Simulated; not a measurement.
## NiPt: a changed input and its effect

System: NiPt (P4/mmm, 2 atoms in the cell).
Method of the first run: Kohn-Sham DFT of a periodic cell, PBE0, built-in PAW, spin-polarised.

The structure derives from a Materials Project entry. Text and figures count atoms from 1; the logs count them from 0 in places.

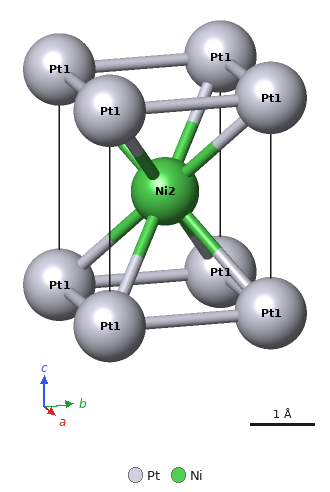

Fig. 1: The structure as given in the input (ball-and-stick view of the cell of the calculation, seen slightly off an axis; atoms are numbered from 1 in the order of the input). An atom can appear more than once, as a periodic image.

### The input, the first run
```yaml
crystal:
  lattice:
    - [2.6733144964, 0.0, 0.0]
    - [0.0, 2.6733144964, 0.0]
    - [0.0, 0.0, 3.5299583959]
  atoms:
    - { symbol: Pt, position: [0.0, 0.0, 0.0] }
    - { symbol: Ni, position: [0.5, 0.5, 0.5], spin: 1.0 }
hamiltonian:
  xc: pbe0
  pseudopotentials: { kind: paw }
magnetization:
  spin_polarized: true
kpoints:
  mp_grid: { grid: [6, 6, 4] }
scf:
  occupations: { method: fermi_dirac, width: 0.05 }
output:
  forces: true
  stress: true
  eigenvalues: true
```

Hardware: 1 × NVIDIA H100 80GB HBM3, 2 threads of AMD EPYC (Zen 3), 1656 GiB of memory available, shared host.

### Output, shortened to warnings, some set-up lines, iterations and results (the first run)
```
Warning: output.stress: scf.convergence.dr2_threshold = 1e-7 eV (the SCF's general default) is looser than the 2e-10 eV advised for a printed stress (1e-10 eV for each atom of the cell: 2). What an SCF threshold leaves in a stress goes as its square root, and in the free energy as the threshold itself, and one threshold admits the most on a small cell: of the crystals measured, under no hybrid …
Warning: output.stress: scf.exx.energy_threshold = 1e-6 eV is looser than the 2e-8 eV advised for a stress under a hybrid functional (1e-8 eV for each atom of the cell: 2). Every SCF of the exchange loop can meet its threshold on dr2 while the loop round them stops early: no threshold on dr2 bounds what that leaves in the stress. Set scf.exx.energy_threshold to 2e-8 eV or tighter. The threshold …
Basis set: ecut = 420 eV, 503 PW (Γ), exchange–correlation on 36×36×48 points (8 copies of the dense FFT grid, shifted against one another)
Symmetry: 16 space group operations
k-points: 30 of 144
Initial density: superposition of atomic densities (chi_scale 0.1, normalization cell)
[...]
SCF iter   1: F=—  HF=-18365.807644 eV  |F-HF|=—  |Δ(HF+E_count)|=         —  Δρ=2.11e-1 (↑9.12e-2 ↓2.11e-1)  dr2=2.49e1  dr2_m=1.22e0  M=0.260 μB ∫|m|=0.280 μB  β_m=0.30  …
SCF iter   2: F=—  HF=-18363.525066 eV  |F-HF|=—  |Δ(HF+E_count)|=    2.28e0  Δρ=6.99e-2 (↑6.99e-2 ↓5.96e-2)  dr2=2.05e0  dr2_m=3.26e-2  M=0.718 μB ∫|m|=0.741 μB  β_m=0.30  …
SCF iter   3: F=—  HF=-18362.915295 eV  |F-HF|=—  |Δ(HF+E_count)|=   6.10e-1  Δρ=3.89e-2 (↑1.36e-2 ↓3.89e-2)  dr2=3.78e-1  dr2_m=1.07e-1  M=0.573 μB ∫|m|=0.604 μB  β_m=0.30  …
SCF iter   4: F=—  HF=-18362.879357 eV  |F-HF|=—  |Δ(HF+E_count)|=   3.59e-2  Δρ=1.18e-2 (↑1.18e-2 ↓1.08e-2)  dr2=1.92e-2  dr2_m=1.23e-2  M=0.686 μB ∫|m|=0.716 μB  β_m=1.00  …
SCF iter   5: F=—  HF=-18362.887775 eV  |F-HF|=—  |Δ(HF+E_count)|=   8.42e-3  Δρ=3.19e-3 (↑2.19e-3 ↓3.19e-3)  dr2=2.20e-3  dr2_m=4.46e-4  M=0.700 μB ∫|m|=0.747 μB  β_m=0.30  …
[... 155 lines ...]
SCF iter   2: F=—  HF=-18360.736874 eV  |F-HF|=—  |Δ(HF+E_count)|=   2.06e-8  Δρ=1.63e-6 (↑1.22e-6 ↓1.63e-6)  dr2=5.78e-9  dr2_m=1.75e-10  M=1.375 μB ∫|m|=1.711 μB  β_m=0.65  …
SCF iter   3: F=—  HF=-18360.736874 eV  |F-HF|=—  |Δ(HF+E_count)|=   2.72e-8  Δρ=2.33e-6 (↑2.24e-6 ↓2.33e-6)  dr2=5.23e-9  dr2_m=4.96e-11  M=1.375 μB ∫|m|=1.711 μB  β_m=0.55  …
SCF iter   4: F=—  HF=-18360.736874 eV  |F-HF|=—  |Δ(HF+E_count)|=  5.64e-10  Δρ=2.94e-6 (↑5.87e-7 ↓2.94e-6)  dr2=2.66e-9  dr2_m=3.58e-10  M=1.375 μB ∫|m|=1.711 μB  β_m=0.46  …
SCF iter   5: F=-18360.736874 eV  HF=-18360.736874 eV  |F-HF|=5.57e-10  |Δ(HF+E_count)|=  2.29e-10  Δρ=1.79e-6 (↑1.87e-7 ↓1.79e-6)  dr2=6.28e-10  dr2_m=2.09e-10  M=1.375 μB …
SCF 15 converged in 5 iterations: F = -18360.736874 eV  dr2 = 6.28e-10
  Residual-converged pass: ⟨swp⟩=2.2  Hψ=2253  notcnv=0  max |occ|·‖R‖ = 9.7e-7 eV (tolerance 9.8e-7 eV)  dr2=6.20e-10  dr2_m=2.08e-10  dr2_onsite=2.21e-10  max |Δocc| = 4.7e-14
hybrid outer 3: dexx = +1.865e-7 eV, tail = 8.90e-9 eV, Δε = 1.91e-3 eV (about 1.02e-3 eV left of the loop's levels), ΔF = 1.62e-27 eV/Å (tail 8.67e-28)
at 6 of the mixer's solves, all of them in the SCFs whose states led to this one, it left a direction of its history that read negative out of its fit and stepped the other way along it
this state was not tested for a lower state beside it, because the functional holds exact exchange (a hybrid, or Hartree-Fock), whose exchange loop this test does not read (fock_operator); the stability check (scf.self_checks: high) cannot read this state: a pseudopotential is PAW: the check reads …
hybrid SCF converged: 3 outer / 46 inner (+0 warm-up), last move |dexx| = 1.87e-7 eV, tail = 8.90e-9 eV
Magnetization: 1.3750 μB (18.6875 up, 17.3125 down)
Absolute magnetization: 1.7113 μB (∫|ρ↑−ρ↓|, with the PAW one-centre terms)
Spin contamination: 0.0984 ħ² per cell (⟨S²⟩ above its minimum at these occupations)
Per-site moments (μB) at R_I (Å): [(0.3109805358835926, 1.0668095996238445), (1.2003414881693824, 1.0668095996238445)]
Free energy (F): -18360.736874 eV
Frozen-core exchange: fock
Harris-Foulkes:  -18360.736874 eV  (|F-HF|=5.57e-10)
Internal energy: -18360.734808 eV  (E = F + TS)
E sigma→0 (E₀):  -18360.735841 eV
Entropy (-TS):   -0.002066 eV (-1.033 meV/atom)
Fermi energy:    21.650008 eV
--- Per-component energies (eV) ---
  E_band       = -488.135612
  E_kinetic    = 922.819653
  E_local      = -4906.561873  (includes V_loc(G=0)·N_el)
  E_nonlocal   = 843.520006
  E_hartree    = 2004.544430
  E_xc         = -268.132466
  E_vxc        = -318.754100  (∫ρ·V_xc dr)
  E_exx        = -175.485492  (= α·E_x^exact, valence–valence)
  E_paw        = -10990.616504  (= ΣΔE_a)
  E_vpaw       = -687.276591  (= ΣTr[D̂ρ^β])
  E_aug_tail   = 0.000721  (compensation charges beyond the density's cutoff)
  E_ewald      = -5788.556129
  E_core_change = -2.267154  (= ΣΔE_core)
  E_smearing   = -0.002066  (= −TS)
  E_closure    = -0.000000  (closes the sum)
  Σ components = -18360.736874   (vs F -18360.736874, Δ=0.00e0)
--- Forces (eV/Å), atoms counted from 1 ---
  atom   1  Pt    -0.00000000     0.00000000     0.00000000
  atom   2  Ni     0.00000000    -0.00000000     0.00000000
  max |Σ_I F_I| component: 1.45e-28 eV/Å
--- Stress (GPa, compression-positive) ---
       16.082806       0.000000       0.000000
        0.000000      16.082806       0.000000
        0.000000       0.000000      15.912118
  P = ⅓ Tr σ = 16.0259 GPa (160.259 kbar)
```

For the second run the input was changed thus:
```diff
-    - [2.6733144964, 0.0, 0.0]
-    - [0.0, 2.6733144964, 0.0]
-    - [0.0, 0.0, 3.5299583959]
+    - [2.7278869383, 0.0, 0.0]
+    - [0.0, 2.7278869383, 0.0]
+    - [0.0, 0.0, 3.6020181741]
```

Predict how the results change.

With the same functional and potentials, the second run lies 61.7 meV per atom lower. The net moment of the cell goes from 1.38 to 1.63 μB. The pressure goes from 16.03 to 3.11 GPa. The volume per atom goes from 12.61 to 13.40 Å³. The cell is scaled evenly with the atoms at fixed fractional positions, so −ΔP/Δ ln V estimates the bulk modulus midway between the two volumes: about 210 GPa. The number of SCF iterations is the same. The plane waves at Γ go from 503 to 537.

### Output, shortened to warnings, some set-up lines, iterations and results (the second run)
```
Warning: output.stress: scf.convergence.dr2_threshold = 1e-7 eV (the SCF's general default) is looser than the 2e-10 eV advised for a printed stress (1e-10 eV for each atom of the cell: 2). What an SCF threshold leaves in a stress goes as its square root, and in the free energy as the threshold itself, and one threshold admits the most on a small cell: of the crystals measured, under no hybrid …
Warning: output.stress: scf.exx.energy_threshold = 1e-6 eV is looser than the 2e-8 eV advised for a stress under a hybrid functional (1e-8 eV for each atom of the cell: 2). Every SCF of the exchange loop can meet its threshold on dr2 while the loop round them stops early: no threshold on dr2 bounds what that leaves in the stress. Set scf.exx.energy_threshold to 2e-8 eV or tighter. The threshold …
Basis set: ecut = 420 eV, 537 PW (Γ), exchange–correlation on 40×40×50 points (8 copies of the dense FFT grid, shifted against one another)
Symmetry: 16 space group operations
k-points: 30 of 144
Initial density: superposition of atomic densities (chi_scale 0.1, normalization cell)
[...]
SCF iter   1: F=—  HF=-18365.925231 eV  |F-HF|=—  |Δ(HF+E_count)|=         —  Δρ=2.11e-1 (↑9.17e-2 ↓2.11e-1)  dr2=2.69e1  dr2_m=1.26e0  M=0.256 μB ∫|m|=0.277 μB  β_m=0.30  …
SCF iter   2: F=—  HF=-18363.638618 eV  |F-HF|=—  |Δ(HF+E_count)|=    2.29e0  Δρ=7.87e-2 (↑6.55e-2 ↓7.87e-2)  dr2=2.76e0  dr2_m=2.54e-2  M=0.895 μB ∫|m|=0.917 μB  β_m=1.00  …
SCF iter   3: F=—  HF=-18362.978660 eV  |F-HF|=—  |Δ(HF+E_count)|=   6.60e-1  Δρ=3.66e-2 (↑1.25e-2 ↓3.66e-2)  dr2=4.39e-1  dr2_m=7.68e-2  M=0.733 μB ∫|m|=0.790 μB  β_m=0.30  …
SCF iter   4: F=—  HF=-18362.945551 eV  |F-HF|=—  |Δ(HF+E_count)|=   3.31e-2  Δρ=9.30e-3 (↑8.52e-3 ↓9.30e-3)  dr2=1.94e-2  dr2_m=2.29e-3  M=0.875 μB ∫|m|=0.928 μB  β_m=1.00  …
SCF iter   5: F=—  HF=-18362.952120 eV  |F-HF|=—  |Δ(HF+E_count)|=   6.57e-3  Δρ=4.82e-3 (↑3.58e-3 ↓4.82e-3)  dr2=1.10e-2  dr2_m=4.63e-4  M=0.886 μB ∫|m|=0.949 μB  β_m=0.30  …
[... 159 lines ...]
SCF iter  14: F=-18360.860271 eV  HF=-18360.860271 eV  |F-HF|=5.78e-10  |Δ(HF+E_count)|=   1.06e-9  Δρ=1.31e-6 (↑4.10e-7 ↓1.31e-6)  dr2=7.70e-10  dr2_m=1.05e-10  M=1.625 μB …
SCF 18 converged in 14 iterations: F = -18360.860271 eV  dr2 = 7.70e-10
SCF iter   1: F=—  HF=-18360.860271 eV  |F-HF|=—  |Δ(HF+E_count)|=         —  Δρ=3.56e-6 (↑3.12e-6 ↓3.56e-6)  dr2=5.85e-9  dr2_m=3.05e-10  M=1.625 μB ∫|m|=1.879 μB  β_m=0.30  …
SCF iter   2: F=-18360.860271 eV  HF=-18360.860271 eV  |F-HF|=1.27e-9  |Δ(HF+E_count)|=   3.34e-9  Δρ=2.21e-6 (↑1.06e-6 ↓2.21e-6)  dr2=2.21e-9  dr2_m=3.80e-10  M=1.625 μB …
SCF 19 converged in 2 iterations: F = -18360.860271 eV  dr2 = 2.21e-9
  Residual-converged pass: ⟨swp⟩=2.2  Hψ=2218  notcnv=0  max |occ|·‖R‖ = 2.4e-6 eV (tolerance 2.4e-6 eV)  dr2=2.21e-9  dr2_m=3.82e-10  dr2_onsite=3.23e-10  max |Δocc| = 5.2e-14
hybrid outer 18: dexx = +3.138e-9 eV, tail = 1.01e-8 eV, Δε = 3.23e-4 eV (about 2.57e-4 eV left of the loop's levels), ΔF = 5.68e-29 eV/Å (tail 3.79e-29)
this state was not tested for a lower state beside it, because the functional holds exact exchange (a hybrid, or Hartree-Fock), whose exchange loop this test does not read (fock_operator); the stability check (scf.self_checks: high) cannot read this state: a pseudopotential is PAW: the check reads …
hybrid SCF converged: 18 outer / 126 inner (+24 warm-up), last move |dexx| = 3.14e-9 eV, tail = 1.01e-8 eV
Magnetization: 1.6254 μB (18.8127 up, 17.1873 down)
Absolute magnetization: 1.8783 μB (∫|ρ↑−ρ↓|, with the PAW one-centre terms)
Spin contamination: 0.0883 ħ² per cell (⟨S²⟩ above its minimum at these occupations)
Per-site moments (μB) at R_I (Å): [(0.3436013636107283, 1.0885872112742325), (1.3856347387956967, 1.0885872112742325)]
Free energy (F): -18360.860271 eV
Frozen-core exchange: fock
Harris-Foulkes:  -18360.860271 eV  (|F-HF|=1.27e-9)
Internal energy: -18360.858554 eV  (E = F + TS)
E sigma→0 (E₀):  -18360.859413 eV
Entropy (-TS):   -0.001717 eV (-0.859 meV/atom)
Fermi energy:    19.877931 eV
--- Per-component energies (eV) ---
  E_band       = -543.412544
  E_kinetic    = 918.191404
  E_local      = -5078.635135  (includes V_loc(G=0)·N_el)
  E_nonlocal   = 842.826241
  E_hartree    = 2063.731460
  E_xc         = -266.990775
  E_vxc        = -317.222445  (∫ρ·V_xc dr)
  E_exx        = -175.426188  (= α·E_x^exact, valence–valence)
  E_paw        = -10989.535325  (= ΣΔE_a)
  E_vpaw       = -685.184546  (= ΣTr[D̂ρ^β])
  E_aug_tail   = 0.000724  (compensation charges beyond the density's cutoff)
  E_ewald      = -5672.753806
  E_core_change = -2.267154  (= ΣΔE_core)
  E_smearing   = -0.001717  (= −TS)
  E_closure    = -0.000000  (closes the sum)
  Σ components = -18360.860271   (vs F -18360.860271, Δ=0.00e0)
--- Forces (eV/Å), atoms counted from 1 ---
  atom   1  Pt    -0.00000000     0.00000000     0.00000000
  atom   2  Ni     0.00000000     0.00000000     0.00000000
  max |Σ_I F_I| component: 7.89e-31 eV/Å
--- Stress (GPa, compression-positive) ---
        3.174520       0.000000       0.000000
        0.000000       3.174520       0.000000
        0.000000       0.000000       2.995445
  P = ⅓ Tr σ = 3.1148 GPa (31.148 kbar)
```

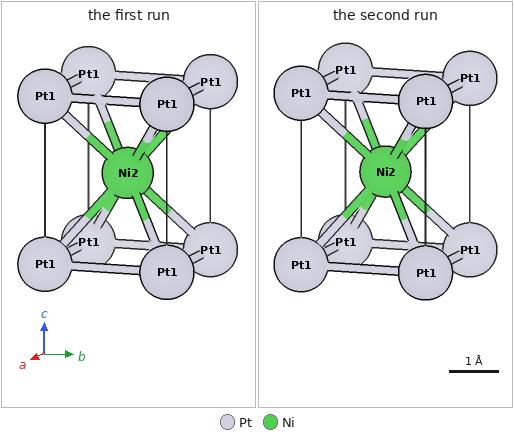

Fig. 2: The two input geometries at one scale (ball-and-stick view of the cell of the calculation, seen slightly off an axis). No atom moves by more than 0.005 Å relative to the cell. Cell: a = b 2.673 → 2.728 Å (+2.0 %), c 3.530 → 3.602 Å (+2.0 %). Volume +6.3 %. Among the contacts that change: Pt1–Pt1 2.673 → 2.728 Å, Ni2–Ni2 2.673 → 2.728 Å, Pt1–Ni2 2.586 → 2.639 Å.

### The two runs side by side

```tsv
quantity	the first run	the second run
outcome	converged	converged
free energy per atom (eV)	−9180.3684	−9180.4301
energy per atom, smearing taken to zero (eV)	−9180.3679	−9180.4297
gap on the mesh (eV)	0.00	0.00
net moment of the cell (μB)	1.38	1.63
absolute moment of the cell (μB)	1.71	1.88
pressure (GPa)	16.03	3.11
volume per atom (Å³)	12.61	13.40
largest force (eV/Å)	0.000	0.000
SCF iterations	150	150
irreducible k-points	30	30
plane waves at Γ	503	537
wall time (shared host)	83 s	66 s
```

For both runs: Warnings: the state was not tested for a lower one; the exchange loop's threshold is looser than advised for the stress; the SCF threshold is looser than advised for the printed stress. Points of doubt noted for this run: state may lie high. Spin–orbit coupling is left out, which matters for Pt. For the first run: The cell is under a pressure of 16.0 GPa at this level, so it is not at its equilibrium volume.
